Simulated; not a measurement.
# Heat capacity of YTl from its phonons

YTl in the cubic space group Pm3̄m; a = 3.735 Å. The phonons behind the curve were computed with PBEsol by density-functional perturbation theory on 4 × 4 × 4 wavevectors (a plane-wave cutoff of 420 eV and 12 × 12 × 12 k-points), at the computed lattice constants.

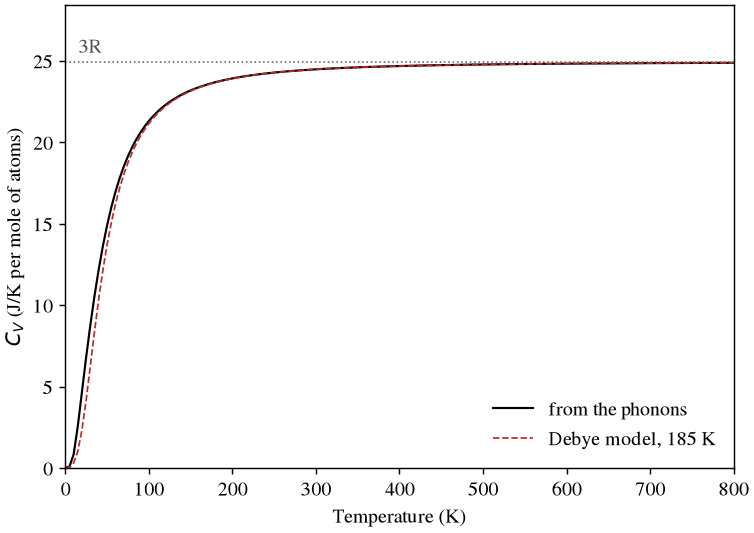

At 300 K the heat capacity is 24.5 J/K per mole of atoms, 98 % of the classical 3R = 24.9. It passes half of the classical value at 41 K. The highest phonon frequency is 167 cm⁻¹, which corresponds to 240 K: far below that temperature the stiffest modes are hardly excited. The dashed line is a Debye model with 185 K, taken from the second moment of the spectrum. It departs most near 25 K, where it is 2.6 J/K lower than the sum over the computed modes. All of this is harmonic, at constant volume.

Run time: 5.1 min on 4 threads of Arm Neoverse V2, shared host (DFPT phonons, PBEsol, YTl, 2 atoms, k-mesh 12×12×12, cutoff 420 eV, q-mesh 4×4×4).
